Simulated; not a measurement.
# Mn₃ZnC: crystal structure

Mn₃ZnC (space group Pm3̄m, No. 221); a = 3.783 Å. This is the relaxed structure, by PBEsol.

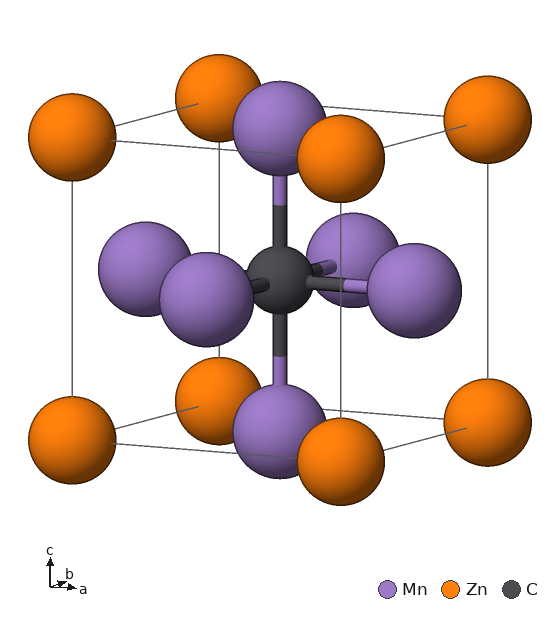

An atom on a face belongs half to this cell, one on an edge a quarter and one at a corner an eighth, since the neighbouring cells share it. That gives:

| element | place | drawn | share of each | atoms |
| --- | --- | --- | --- | --- |
| Mn | on a face | 6 | 1/2 | 3 |
| Zn | at a corner | 8 | 1/8 | 1 |
| C | inside | 1 | 1 | 1 |

So the cell holds 3 Mn, 1 Zn and 1 C, which is one formula unit of Mn₃ZnC.

Its volume is 54.15 Å³ and the atoms in it weigh 242.21 u, so the density is 242.21 × 1.6605 / 54.15 = 7.43 g/cm³.

Run time: 25 s on 4 threads of Arm Neoverse V2, shared host (cell relaxation, PBEsol, spin-polarised, Mn3ZnC, 5 atoms, k-mesh 12×12×12, cutoff 420 eV).
